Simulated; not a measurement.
## Ba2DySbO6: unfolded bands

Wanted: the spectral function A(k,E) of Ba2DySbO6 along the parent's path. Spin–orbit coupling is left out of the bands unless a step names it.

Method: DFT, LDA+U, plane-wave PAW, default files, scalar-relativistic.

In doubt: a part-filled 4f shell, where there is one, can sit in one of many states, so energies may not be the lowest and differences between runs may mislead; derivatives with an open 4f shell can jump between states, which bears on forces and vibrations.

## 1. The structure

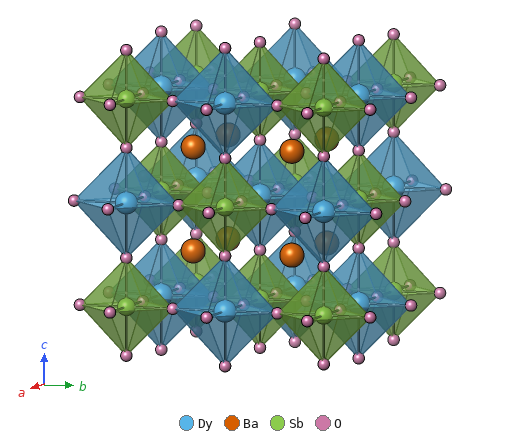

The cell as given, slightly off an axis (dysprosium blue, barium orange, antimony green, oxygen pink). This picture shows the conventional cell, with its axes. Some periodic images of atoms are drawn too.

As a file:

```cif
data_structure
_symmetry_space_group_name_H-M 'P 1'
_symmetry_Int_Tables_number 1
_cell_length_a 5.9616
_cell_length_b 5.9616
_cell_length_c 5.9616
_cell_angle_alpha 60.000
_cell_angle_beta 60.000
_cell_angle_gamma 60.000
_cell_volume 149.82
loop_
_atom_site_label
_atom_site_type_symbol
_atom_site_fract_x
_atom_site_fract_y
_atom_site_fract_z
_atom_site_occupancy
Dy1 Dy 0.50000 0.50000 0.50000 1
Ba2 Ba 0.75000 0.75000 0.75000 1
Ba3 Ba 0.25000 0.25000 0.25000 1
Sb4 Sb 0.00000 0.00000 0.00000 1
O5 O 0.76500 0.76500 0.23500 1
O6 O 0.23500 0.23500 0.76500 1
O7 O 0.76500 0.23500 0.76500 1
O8 O 0.23500 0.76500 0.76500 1
O9 O 0.23500 0.76500 0.23500 1
O10 O 0.76500 0.23500 0.23500 1
```

## 2. Effective bands

The supercell folds the bands of 2 small cells together. Projecting each state on the small cell's wave vectors undoes that and gives the initial-state part of what angle-resolved photoemission maps, without matrix elements.

The input, input.yaml:

```yaml
crystal:
  lattice:
    - [0.0, 4.2155, 4.2155]
    - [4.2155, 0.0, 4.2155]
    - [4.2155, 4.2155, 0.0]
  atoms:
    - { symbol: Dy, position: [0.5, 0.5, 0.5], spin: 5.0 }
    - { symbol: Ba, position: [0.75, 0.75, 0.75] }
    - { symbol: Ba, position: [0.25, 0.25, 0.25] }
    - { symbol: Sb, position: [0.0, 0.0, 0.0] }
    - { symbol: O, position: [0.765, 0.765, 0.235] }
    - { symbol: O, position: [0.235, 0.235, 0.765] }
    - { symbol: O, position: [0.765, 0.235, 0.765] }
    - { symbol: O, position: [0.235, 0.765, 0.765] }
    - { symbol: O, position: [0.235, 0.765, 0.235] }
    - { symbol: O, position: [0.765, 0.235, 0.235] }
magnetization:
  spin_polarized: true
kpoints:
  mp_grid: { grid: [6, 6, 6] }
  band_path:
    path:
      - [[0.0, 0.0, 0.0], [0.5, 0.0, 0.5], [0.625, 0.25, 0.625]]
      - [[0.375, 0.375, 0.75], [0.0, 0.0, 0.0], [0.5, 0.5, 0.5], [0.5, 0.25, 0.75], [0.5, 0.0, 0.5]]
    npoints: 8
scf:
  occupations: { method: fermi_dirac, width: 0.02 }
  n_extra_bands: 10
hamiltonian:
  xc: lda
  pseudopotentials: { kind: paw }
  hubbard: [{ species: Dy, l: f, u_eff: 6 }]
output:
  forces: true
  stress: true
  dos:
    projected: true
    de: 0.05
    e_range: [-30, 12]
    nscf_kmesh: { grid: [8, 8, 8] }
  fatbands: true
  eigenstates:
    kpoints:
      - [0.0, 0.0, 0.0]
      - [0.0625, 0.0, 0.0625]
      - [0.125, 0.0, 0.125]
      - [0.1875, 0.0, 0.1875]
      - [0.25, 0.0, 0.25]
      - [0.3125, 0.0, 0.3125]
      # [... 45 more points ...]
      - [-0.375, -0.375, 0.0]
      - [-0.4375, -0.4375, 0.0]
    e_range: [-9.0, 7.0]
    unfold: { supercell_matrix: [[0, 1, 1], [1, 0, 1], [1, 1, 0]] }
```

Launch:

```
dft run input.yaml --threads 4 --pin off --max-ram 10240MiB --backend cpu --events-out ev --progress --plain --runs-dir out
```

Numbers of over 12 decimals in the logs are rounded to 6 here.

The log of the run:

```text
Warning: the band count 56 (scf.n_extra_bands) hosts the net moment |M| = 5.0000 μB (N_el = 91) but caps the reachable moment at 2·n_bands − N_el = 21.0000 μB, below the 58 bands that the automatic rule leaves for it — a moment growing past the seed, or the majority channel's smearing tail, pins there with fewer empty majority states than that count leaves; raise or omit scf.n_extra_bands unless the cap is intended
Dy: projections on atomic orbitals take those of the free atom [Kr 4d10] 4f10 5s2 5p6 5d0 6s2, of charge +0.00 (hamiltonian.pseudopotentials.projection_atoms); the dataset's partial waves leave at most 3.1e-4 of an orbital's norm unspanned inside its sphere
Ba: projections on atomic orbitals take those of the free atom [Kr 4d10] 5s2 5p6 6s2, of charge +0.00 (hamiltonian.pseudopotentials.projection_atoms); the dataset's partial waves leave at most 9.7e-6 of an orbital's norm unspanned inside its sphere
Sb: projections on atomic orbitals take those of the free atom [Kr] 4d10 5s2 5p3, of charge +0.00 (hamiltonian.pseudopotentials.projection_atoms); the dataset's partial waves leave at most 3.6e-6 of an orbital's norm unspanned inside its sphere
O: projections on atomic orbitals take those of the free atom [He] 2s2 2p4, of charge +0.00 (hamiltonian.pseudopotentials.projection_atoms); the dataset's partial waves leave at most 1.9e-8 of an orbital's norm unspanned inside its sphere
scf.n_extra_bands = 10 over 46 filled bands (N_el = 91.0): the run solves 56 bands
Engine: dft, x86_64-unknown-linux-gnu
Pseudopotentials: kind: paw
Pseudopotential: Dy, paw, valence charge 20, recommended cutoff 420 eV (normal), Dy.paw
Pseudopotential: Ba, paw, valence charge 10, recommended cutoff 420 eV (normal), Ba.paw
Pseudopotential: Sb, paw, valence charge 15, recommended cutoff 420 eV (normal), Sb.paw
Pseudopotential: O, paw, valence charge 6, recommended cutoff 420 eV (normal), O.paw
Functional definition: SPW92
  exchange = slater_x
  correlation = pw_c
Crystal: 10 atoms, lattice volume = 149.823 Å³
Basis set: ecut = 420 eV, 2891 PW (Γ)
Bands: 62, of which v1, the nominal top of the filled ones, is band 46 counted from 1 (45 counted from 0)
Symmetry: 48 space group operations
Space group: Fm-3m (ITA 225), of the structure as read, at distance tolerance 5.3e-5 Å
Magnetic group: BNS 225.116 (UNI 1618), of the structure as read, at distance tolerance 5.3e-5 Å
k-points: 16 of 216
Non-local potential: Dy, projectors of the file, l = 0: 3, l = 1: 2, l = 2: 2, l = 3: 3
Non-local potential: Ba, projectors of the file, l = 0: 3, l = 1: 2, l = 2: 2, l = 3: 2
Non-local potential: Sb, projectors of the file, l = 0: 2, l = 1: 2, l = 2: 2, l = 3: 2
Non-local potential: O, projectors of the file, l = 0: 2, l = 1: 2, l = 2: 1
PAW form: soft (Blöchl's): semilocal exchange-correlation on the pseudo side does not see the compensation charge
PAW frozen core: Dy, regenerated for the run's functional, and the local potential with it (the file was generated under x = pbe(κ = 0.804, μ = 0.219515), c = pbe(β = 0.066725))
PAW frozen core: Ba, regenerated for the run's functional, and the local potential with it (the file was generated under x = pbe(κ = 0.804, μ = 0.219515), c = pbe(β = 0.066725))
PAW frozen core: Sb, regenerated for the run's functional, and the local potential with it (the file was generated under x = pbe(κ = 0.804, μ = 0.219515), c = pbe(β = 0.066725))
PAW frozen core: O, regenerated for the run's functional, and the local potential with it (the file was generated under x = pbe(κ = 0.804, μ = 0.219515), c = pbe(β = 0.066725))
PAW one-centre angular grid: Dy, 590 points (default); XC on 64 Gauss nodes
PAW one-centre angular grid: Ba, 194 points (default); XC on 64 Gauss nodes
PAW one-centre angular grid: Sb, 590 points (default); XC on 64 Gauss nodes
PAW one-centre angular grid: O, 110 points (default); XC on 64 Gauss nodes
Initial density: superposition of atomic densities (chi_scale 0.1, normalization cell, long waves kept (reshape's long-wave potential 0.01 eV rms))
Initial wavefunctions: pseudopotential atomic-orbital guess
Functional: x = slater, c = lda
SCF iter   1: F=—  HF=-31633.660139 eV  |F-HF|=—  |Δ(HF+E_count)|=         —  Δρ=4.54e-2 (↑4.54e-2 ↓4.34e-2)  dr2=2.02e1  dr2_m=4.46e-1  M=5.000 μB ∫|m|=5.000 μB  β_m=0.30  ethr=3.10e-3  ⟨swp⟩=7.8  Hψ=9248  notcnv=0  defer=126
preconditioner: auto → Resta (q_TF=auto, 2.511 Å⁻¹)  ε∞=4.0  [insulator: Δε(μ)=3.242 eV  Ē_g=16.396 eV  σ=0.020 eV  W_gap=1.00  n_scr=50 (ndim 8)  ℏωp=28.6 eV  f_vac=0.000  D(μ)=0.00/eV (n_scr^D=0)  ε∞_Penn≈4.0]
spin=Collinear: Resta preconditioning applied to the charge; magnetization (m = ρ↑ − ρ↓) channel mixes plain (no charge-response kernel on spin).
SCF iter   2: F=—  HF=-31629.741733 eV  |F-HF|=—  |Δ(HF+E_count)|=    3.92e0  Δρ=2.91e-2 (↑2.39e-2 ↓2.91e-2)  dr2=5.52e0  dr2_m=3.64e-1  M=5.000 μB ∫|m|=5.000 μB  β_m=0.45  ethr=3.10e-3  ⟨swp⟩=5.8  Hψ=4520  notcnv=0  defer=1
SCF iter   3: F=—  HF=-31628.623723 eV  |F-HF|=—  |Δ(HF+E_count)|=    1.12e0  Δρ=1.28e-2 (↑1.17e-2 ↓1.28e-2)  dr2=7.02e-1  dr2_m=8.36e-2  M=5.000 μB ∫|m|=5.052 μB  β_m=0.51  ethr=3.10e-3  ⟨swp⟩=5.7  Hψ=4344  notcnv=0  defer=3
SCF iter   4: F=—  HF=-31628.542573 eV  |F-HF|=—  |Δ(HF+E_count)|=   8.12e-2  Δρ=3.25e-3 (↑2.73e-3 ↓3.25e-3)  dr2=4.97e-2  dr2_m=5.66e-4  M=5.000 μB ∫|m|=5.074 μB  β_m=0.59  ethr=7.71e-4  ⟨swp⟩=6.7  Hψ=5157  notcnv=0  defer=2
SCF iter   5: F=—  HF=-31628.551047 eV  |F-HF|=—  |Δ(HF+E_count)|=   8.47e-3  Δρ=1.20e-3 (↑1.20e-3 ↓1.16e-3)  dr2=7.86e-3  dr2_m=1.19e-5  M=5.000 μB ∫|m|=5.057 μB  β_m=0.60  ethr=5.47e-5  ⟨swp⟩=6.0  Hψ=4549  notcnv=0  defer=2
SCF iter   6: F=—  HF=-31628.550511 eV  |F-HF|=—  |Δ(HF+E_count)|=   5.36e-4  Δρ=5.24e-4 (↑5.24e-4 ↓4.19e-4)  dr2=1.07e-3  dr2_m=8.33e-5  M=5.000 μB ∫|m|=5.051 μB  β_m=0.73  ethr=8.64e-6  ⟨swp⟩=3.2  Hψ=4075  notcnv=0  defer=2
SCF iter   7: F=—  HF=-31628.551666 eV  |F-HF|=—  |Δ(HF+E_count)|=   1.15e-3  Δρ=3.52e-4 (↑1.02e-4 ↓3.52e-4)  dr2=3.12e-4  dr2_m=2.75e-5  M=5.000 μB ∫|m|=5.043 μB  β_m=0.87  ethr=1.18e-6  ⟨swp⟩=3.2  Hψ=3859  notcnv=0
SCF iter   8: F=—  HF=-31628.551763 eV  |F-HF|=—  |Δ(HF+E_count)|=   9.76e-5  Δρ=5.64e-5 (↑3.54e-5 ↓5.64e-5)  dr2=2.01e-5  dr2_m=7.69e-7  M=5.000 μB ∫|m|=5.040 μB  β_m=0.88  ethr=3.43e-7  ⟨swp⟩=2.2  Hψ=3659  notcnv=0
Bands: 56, of which v1, the nominal top of the filled ones, is band 46 counted from 1 (45 counted from 0)
Symmetry: 4 space group operations
k-points: 68 of 216
Initial density: handed on by an earlier stage of this run
SCF iter   1: F=—  HF=-31628.610467 eV  |F-HF|=—  |Δ(HF+E_count)|=         —  Δρ=1.28e-2 (↑7.07e-5 ↓1.28e-2)  dr2=3.63e-2  dr2_m=5.60e-2  M=5.000 μB ∫|m|=5.030 μB  ethr=1.10e-6  ⟨swp⟩=11.0  Hψ=54125  notcnv=0  defer=259
iteration 1: the SCF starts in the orbital order of the open f shells that the search before it chose, by its bands or by converging an SCF in each of two, with that order's moments; no other order was found more than 0.2 meV higher (one found slightly lower counts as degenerate)
preconditioner: auto → Resta (q_TF=auto, 2.511 Å⁻¹)  ε∞=4.2  [insulator: Δε(μ)=3.777 eV  Ē_g=16.069 eV  σ=0.020 eV  W_gap=1.00  n_scr=50 (ndim 8)  ℏωp=28.6 eV  f_vac=0.000  D(μ)=0.00/eV (n_scr^D=0)  ε∞_Penn≈4.2]
spin=Collinear: Resta preconditioning applied to the charge; magnetization (m = ρ↑ − ρ↓) channel mixes plain (no charge-response kernel on spin).
SCF iter   2: F=—  HF=-31628.618151 eV  |F-HF|=—  |Δ(HF+E_count)|=   7.68e-3  Δρ=7.12e-4 (↑7.12e-4 ↓6.22e-4)  dr2=2.30e-3  dr2_m=3.05e-5  M=5.000 μB ∫|m|=5.034 μB  β_m=0.30  ethr=1.10e-6  ⟨swp⟩=5.6  Hψ=28100  notcnv=0  defer=1
SCF iter   3: F=—  HF=-31628.617599 eV  |F-HF|=—  |Δ(HF+E_count)|=   5.51e-4  Δρ=3.96e-4 (↑3.96e-4 ↓2.65e-4)  dr2=5.08e-4  dr2_m=1.88e-5  M=5.000 μB ∫|m|=5.034 μB  β_m=0.40  ethr=1.10e-6  ⟨swp⟩=2.0  Hψ=14178  notcnv=0  defer=5
SCF iter   4: F=—  HF=-31628.617461 eV  |F-HF|=—  |Δ(HF+E_count)|=         —  Δρ=1.71e-4 (↑1.71e-4 ↓1.05e-4)  dr2=5.58e-5  dr2_m=1.07e-5  M=5.000 μB ∫|m|=5.035 μB  β_m=0.40  ethr=5.58e-7  ⟨swp⟩=2.1  Hψ=10538  notcnv=0  defer=34
Mixer restart at iter 4: flushing history
SCF iter   5: F=—  HF=-31628.617462 eV  |F-HF|=—  |Δ(HF+E_count)|=   4.20e-7  Δρ=1.05e-4 (↑1.05e-4 ↓9.40e-5)  dr2=1.82e-5  dr2_m=7.33e-6  M=5.000 μB ∫|m|=5.035 μB  β_m=0.56  ethr=6.13e-8  ⟨swp⟩=1.9  Hψ=9106  notcnv=0  defer=47
SCF iter   6: F=—  HF=-31628.617487 eV  |F-HF|=—  |Δ(HF+E_count)|=   2.55e-5  Δρ=7.44e-5 (↑2.11e-5 ↓7.44e-5)  dr2=1.72e-6  dr2_m=2.38e-6  M=5.000 μB ∫|m|=5.035 μB  β_m=0.33  ethr=2.00e-8  ⟨swp⟩=2.0  Hψ=13615  notcnv=0  defer=56
SCF iter   7: F=—  HF=-31628.617504 eV  |F-HF|=—  |Δ(HF+E_count)|=   1.62e-5  Δρ=5.06e-5 (↑4.20e-5 ↓5.06e-5)  dr2=3.50e-6  dr2_m=1.50e-6  M=5.000 μB ∫|m|=5.035 μB  β_m=0.84  ethr=1.90e-9  ⟨swp⟩=3.0  Hψ=14594  notcnv=0  defer=53
SCF iter   8: F=—  HF=-31628.617530 eV  |F-HF|=—  |Δ(HF+E_count)|=   2.60e-5  Δρ=5.38e-5 (↑3.33e-5 ↓5.38e-5)  dr2=5.37e-6  dr2_m=7.60e-7  M=5.000 μB ∫|m|=5.035 μB  β_m=0.41  ethr=1.90e-9  ⟨swp⟩=3.0  Hψ=17516  notcnv=0  defer=49
SCF iter   9: F=—  HF=-31628.617547 eV  |F-HF|=—  |Δ(HF+E_count)|=   1.77e-5  Δρ=4.09e-5 (↑1.82e-5 ↓4.09e-5)  dr2=1.32e-6  dr2_m=5.59e-7  M=5.000 μB ∫|m|=5.035 μB  β_m=0.43  ethr=1.90e-9  ⟨swp⟩=3.0  Hψ=17111  notcnv=0  defer=52
SCF iter  10: F=—  HF=-31628.617575 eV  |F-HF|=—  |Δ(HF+E_count)|=   2.82e-5  Δρ=3.75e-5 (↑2.09e-5 ↓3.75e-5)  dr2=1.87e-6  dr2_m=4.09e-7  M=5.000 μB ∫|m|=5.035 μB  β_m=0.19  ethr=1.45e-9  ⟨swp⟩=3.1  Hψ=19157  notcnv=0  defer=53
SCF iter  11: F=—  HF=-31628.617596 eV  |F-HF|=—  |Δ(HF+E_count)|=   2.09e-5  Δρ=3.33e-5 (↑1.53e-5 ↓3.33e-5)  dr2=7.28e-7  dr2_m=4.10e-7  M=5.000 μB ∫|m|=5.035 μB  β_m=0.42  ethr=1.45e-9  ⟨swp⟩=3.0  Hψ=18313  notcnv=0  defer=58
SCF iter  12: F=—  HF=-31628.617629 eV  |F-HF|=—  |Δ(HF+E_count)|=   3.27e-5  Δρ=2.21e-5 (↑1.05e-5 ↓2.21e-5)  dr2=4.33e-7  dr2_m=1.71e-7  M=5.000 μB ∫|m|=5.035 μB  β_m=0.87  ethr=8.00e-10  ⟨swp⟩=4.0  Hψ=21829  notcnv=0  defer=67
SCF iter  13: F=—  HF=-31628.617636 eV  |F-HF|=—  |Δ(HF+E_count)|=   7.37e-6  Δρ=1.68e-5 (↑7.02e-6 ↓1.68e-5)  dr2=2.66e-7  dr2_m=8.77e-8  M=5.000 μB ∫|m|=5.035 μB  β_m=0.94  ethr=4.76e-10  ⟨swp⟩=3.5  Hψ=20047  notcnv=0  defer=82
SCF iter  14: F=—  HF=-31628.617640 eV  |F-HF|=—  |Δ(HF+E_count)|=   3.37e-6  Δρ=1.71e-5 (↑1.03e-5 ↓1.71e-5)  dr2=5.90e-7  dr2_m=5.00e-8  M=5.000 μB ∫|m|=5.035 μB  β_m=0.77  ethr=2.92e-10  ⟨swp⟩=3.0  Hψ=19212  notcnv=0  defer=84
SCF iter  15: F=—  HF=-31628.617641 eV  |F-HF|=—  |Δ(HF+E_count)|=   8.64e-7  Δρ=1.88e-6 (↑1.88e-6 ↓1.77e-6)  dr2=1.28e-8  dr2_m=3.67e-10  M=5.000 μB ∫|m|=5.035 μB  β_m=0.85  ethr=1.10e-10  ⟨swp⟩=8.5  Hψ=48096  notcnv=0
SCF iter  16: F=—  HF=-31628.617568 eV  |F-HF|=—  |Δ(HF+E_count)|=         —  Δρ=6.86e-4 (↑1.21e-5 ↓6.86e-4)  dr2=1.02e-4  dr2_m=1.57e-4  M=5.000 μB ∫|m|=5.035 μB  β_m=0.85  ethr=1.41e-11  ⟨swp⟩=7.2  Hψ=30288  notcnv=0  defer=2
Mixer restart at iter 16: flushing history
SCF iter  17: F=—  HF=-31628.617661 eV  |F-HF|=—  |Δ(HF+E_count)|=   9.30e-5  Δρ=1.21e-4 (↑1.89e-5 ↓1.21e-4)  dr2=3.82e-6  dr2_m=4.31e-6  M=5.000 μB ∫|m|=5.035 μB  β_m=0.92  ethr=1.41e-11  ⟨swp⟩=5.0  Hψ=28705  notcnv=0
SCF iter  18: F=—  HF=-31628.617667 eV  |F-HF|=—  |Δ(HF+E_count)|=   6.50e-6  Δρ=1.85e-5 (↑4.27e-6 ↓1.85e-5)  dr2=1.67e-7  dr2_m=9.91e-8  M=5.000 μB ∫|m|=5.035 μB  β_m=0.96  ethr=1.41e-11  ⟨swp⟩=5.8  Hψ=43002  notcnv=0
SCF iter  19: F=—  HF=-31628.617668 eV  |F-HF|=—  |Δ(HF+E_count)|=   1.16e-6  Δρ=1.37e-5 (↑8.22e-6 ↓1.37e-5)  dr2=3.48e-7  dr2_m=4.54e-8  M=5.000 μB ∫|m|=5.035 μB  β_m=0.98  ethr=1.41e-11  ⟨swp⟩=3.4  Hψ=20044  notcnv=0
SCF iter  20: F=—  HF=-31628.617669 eV  |F-HF|=—  |Δ(HF+E_count)|=   8.04e-7  Δρ=1.75e-5 (↑1.44e-5 ↓1.75e-5)  dr2=1.01e-6  dr2_m=3.84e-8  M=5.000 μB ∫|m|=5.035 μB  β_m=0.23  ethr=1.41e-11  ⟨swp⟩=4.0  Hψ=21677  notcnv=0
SCF iter  21: F=—  HF=-31628.617670 eV  |F-HF|=—  |Δ(HF+E_count)|=   3.78e-7  Δρ=9.94e-6 (↑1.77e-6 ↓9.94e-6)  dr2=3.38e-8  dr2_m=3.55e-8  M=5.000 μB ∫|m|=5.035 μB  β_m=0.63  ethr=1.41e-11  ⟨swp⟩=3.3  Hψ=37313  notcnv=0
SCF iter  22: F=-31628.617671 eV  HF=-31628.617671 eV  |F-HF|=6.62e-8  |Δ(HF+E_count)|=   1.61e-6  Δρ=4.81e-6 (↑4.81e-6 ↓4.52e-6)  dr2=8.89e-8  dr2_m=1.42e-9  M=5.000 μB ∫|m|=5.035 μB  ethr=1.41e-11  ⟨swp⟩=4.1  Hψ=39283  notcnv=0
SCF 1 converged in 22 iterations: F = -31628.617671 eV  dr2 = 8.89e-8
  greatest PAW one-centre occupation: 1.001 electrons in one spin orbital (limit 2), on the Dy atom at site 0 (counted from 0), in its partial waves of l = 0
NSCF: frozen V_eff on 50 k-points
NSCF: frozen V_eff on 150 k-points
[...]
SCF converged after 30 iterations (8 of them in the search for the orbital order of the open f shells)
Magnetization: 5.0000 μB (48.0000 up, 43.0000 down)
Absolute magnetization: 5.0329 μB (∫|ρ↑−ρ↓|, with the PAW one-centre terms)
Spin contamination: 0.0049 ħ² per cell (⟨S²⟩ above its minimum at these occupations)
Per-site moments (μB) at R_I (Å): [(4.895958, 0.9216136875), (0.000521607, 1.230690), (0.000521607, 1.230690), (0.000140915, 0.817280), (-0.00192015, 0.817280), (-0.00192015, 0.817280), (-0.00192015, 0.817280), (-0.002103, 0.817280), (-0.00192015, 0.817280), (-0.002103, 0.817280)]
Free energy (F): -31628.617671 eV
Harris-Foulkes:  -31628.617671 eV  (|F-HF|=6.62e-8)
Internal energy: -31628.617671 eV  (E = F + TS)
E sigma→0 (E₀):  -31628.617671 eV
Fermi energy:    11.643956 eV
--- Per-component energies (eV) ---
  E_band       = -137.706598
  E_kinetic    = 1977.143730
  E_local      = -7846.812750  (includes V_loc(G=0)·N_el)
  E_nonlocal   = 1551.598971
  E_hartree    = 3242.718089
  E_xc         = -1098.604970
  E_vxc        = -1152.239268  (∫ρ·V_xc dr)
  E_hubbard    = 0.313949  (on-site DFT+U / exact-exchange correction)
  E_vhub       = -26.510877  (the Hubbard potential's part of the band-sum identity)
  E_paw        = -22115.669827  (= ΣΔE_a)
  E_vpaw       = -1126.323468  (= ΣTr[D̂ρ^β])
  E_aug_tail   = 0.014841  (compensation charges beyond the density's cutoff)
  E_ewald      = -7342.599608
  E_core_change = 3.279904  (= ΣΔE_core)
  E_smearing   = -0.000000  (= −TS)
  E_closure    = -0.000000  (closes the sum)
  Σ components = -31628.617671   (vs F -31628.617671, Δ=0.00e0)
--- Forces (eV/Å), atoms counted from 1 ---
  atom   1  Dy     0.00000000     0.00000000     0.00000000
  atom   2  Ba     0.00318189     0.00074397    -0.00074397
  atom   3  Ba    -0.00318189    -0.00074397     0.00074397
  atom   4  Sb     0.00000000     0.00000000     0.00000000
  atom   5  O     -0.00301805    -0.00109450    -0.44397536
  atom   6  O      0.00301805     0.00109450     0.44397536
  atom   7  O      0.00301805    -0.44397536    -0.00109450
  atom   8  O     -0.40380905     0.00294618    -0.00294618
  atom   9  O     -0.00301805     0.44397536     0.00109450
  atom  10  O      0.40380905    -0.00294618     0.00294618
  max |Σ_I F_I| component: 4.68e-17 eV/Å
--- Stress (GPa, compression-positive) ---
       -4.373556       0.047384      -0.047384
        0.047330      -4.496096      -0.023311
       -0.047330      -0.023311      -4.496096
  P = ⅓ Tr σ = -4.4552 GPa (-44.552 kbar)
--- Band table (eV; the first three rows and the last of 136) ---
  k-point 0 ↑: bands = [... 42 lower, 9.2219, 9.2240, 9.2391, 9.6958, 9.6960, 9.6965, 13.5363, 14.3118, ... 6 higher]
  k-point 1 ↑: bands = [... 42 lower, 8.8276, 9.1944, 9.1978, 9.5722, 9.5724, 9.6379, 13.9678, 14.5841, ... 6 higher]
  k-point 2 ↑: bands = [... 42 lower, 8.8965, 9.0416, 9.0440, 9.4256, 9.4283, 9.4970, 14.7877, 14.9934, ... 6 higher]
  k-point 67 ↓: bands = [... 42 lower, 9.3414, 13.8707, 14.0368, 14.1289, 14.3247, 14.4761, 14.8825, 15.9290, ... 6 higher]
Occupation matrices written to <dir>
```

Elapsed: 2.2 min, on 4 threads of Intel Xeon Platinum 8259CL at 2.50GHz (Skylake/Cascade Lake), shared host; peak memory 2.1 GiB; 8.6 min of CPU time.

In the SCF lines HF is the Harris–Foulkes energy and dr2 the Hartree energy of the density residual, in eV; the loop may stop once dr2 is under the threshold and the program's other checks hold. Hψ counts applications of the Hamiltonian.

This step gave:

```yaml
free_energy: -31628.6177 eV
fermi_energy: 11.64 eV
magnetization: 5.000 μB
absolute_magnetization: 5.033 μB
symmetry_operations: 4
pressure: -4.455 GPa
gap_on_the_k_mesh: 3.840 eV
zero_of_energy: valence-band maximum
share_of_occupied_states_in_no_projected_shell: 0.0091 of the occupied states in the window
gap_on_the_path: 3.840 eV
least_direct_gap_on_the_path: 3.840 eV
valence_top_on_path: 0 eV
```

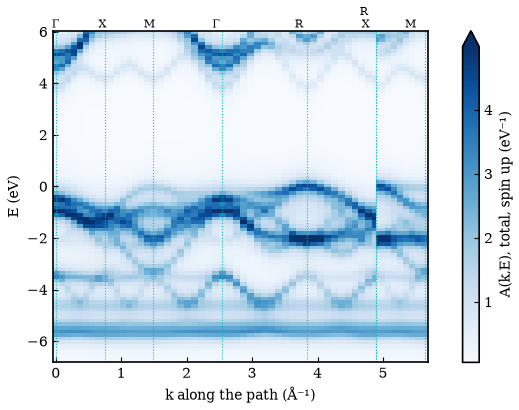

A(k,E), total, spin up over k along the path and E. Zero: valence-band maximum.

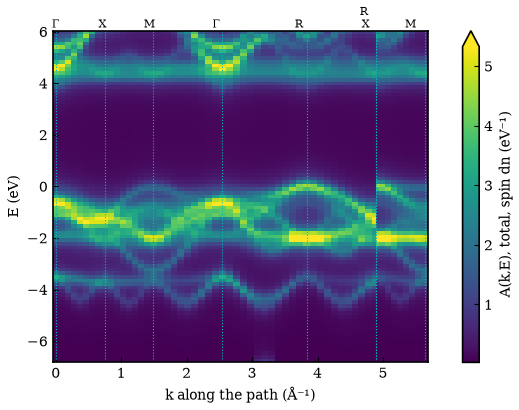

A(k,E), total, spin dn over k along the path and E. Zero: valence-band maximum.

(Continued in part 2 of 2.)

[Logs are printed without paths, hosts, clocks, repeated set-up lines and the standing remarks that a program may print on its own settings, such as how far it seeks lower states.]

[Hosts, paths, dates, database ids (printed as entryN), source tags and the programs' standing remarks are cut or masked in the printed files.]

[Maps of the electrostatic potential energy from the program leave out the sawtooth potential of an applied field or a dipole correction, so their vacuum need not be flat; work functions include it.]
